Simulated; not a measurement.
# Atoms in CaSnF₆

CaSnF₆ (space group R3̄, No. 148), with a = 5.850 Å and c = 14.623 Å. Cell and atoms were relaxed with PBEsol.

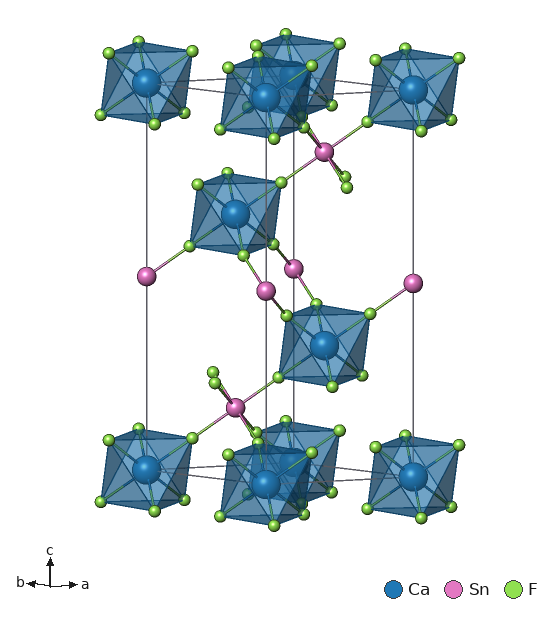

The Ca atoms sit inside the shaded polyhedra. The frame is the conventional cell. Atoms beyond the cell are drawn where they complete the neighbours of those inside.

Each Ca has six F neighbours, 2.24 Å away, at the corners of a regular octahedron. Each Sn has six F neighbours, 1.98 Å away, at the corners of a regular octahedron. No two CaF₆ octahedra have an atom in common. No two SnF₆ octahedra have an atom in common. Each F is bound to one Ca and one Sn. The bonds link all atoms into one three-dimensional net.

The conventional cell holds 3 formula units in 433.4 Å³, which makes a density of 3.14 g/cm³. The structure is taken as given: this run doesn't tell whether it is the form that the compound takes at room conditions.

Measured cost: 2 min on 1 thread of Arm Neoverse V2, shared host (cell relaxation, PBEsol, CaSnF6, 8 atoms, k-mesh 6×6×6, cutoff 420 eV).
